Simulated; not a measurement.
Consider SiC.

```
Si C
1.0
     3.09407    0.00000    0.00000
    -1.54703    2.67954    0.00000
     0.00000    0.00000    9.89316
Si C
4 4
Direct
  0.66667 0.33333 0.93784
  0.33333 0.66667 0.43784
  0.00000 0.00000 0.68790
  0.00000 0.00000 0.18790
  0.66667 0.33333 0.74981
  0.33333 0.66667 0.24981
  0.00000 0.00000 0.50045
  0.00000 0.00000 0.00045
```

Space group P6₃mc; a point of a scan over the structure, not its minimum; a structure from a database of computed crystals, not necessarily the ambient phase; changed on purpose from its base cell (normal strain along x +0.0000, normal strain along z -0.0233); computed pressure about 5 GPa in this cell; PAW files of the earlier set (soft_1).

Computed with DFT PBE, scalar-relativistic, plane waves, PAW.

Predict the valence pseudo-density and electron localisation function between the atoms.

Answer. Si–C (1.86 Å): ρ is about 0.92 e/Å³ halfway; the ELF peaks at about 0.95 between the atoms; a covalent bond.

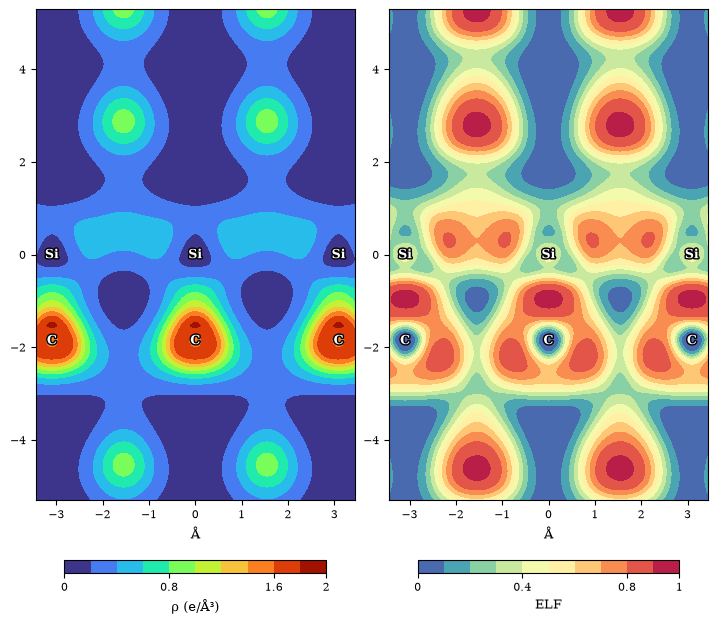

Computed valence pseudo-density and electron localisation function on the (100) plane of the conventional cell, in this order. Atoms just off the plane (Si, 0.9 Å away and C, 0.9 Å away) can leave unmarked features too.

The PBE single point behind this (8 atoms in its input) took 5.9 s (wall time) on 2 threads of Intel Xeon Platinum 8488C (Sapphire Rapids), with a peak memory of 0.46 GiB. Launch command: `dft run input.yaml --threads 2 --pin off --max-ram 4096MiB --backend cpu --events-out ev --progress --plain --runs-dir out`. The host was shared, and the program was a development build.
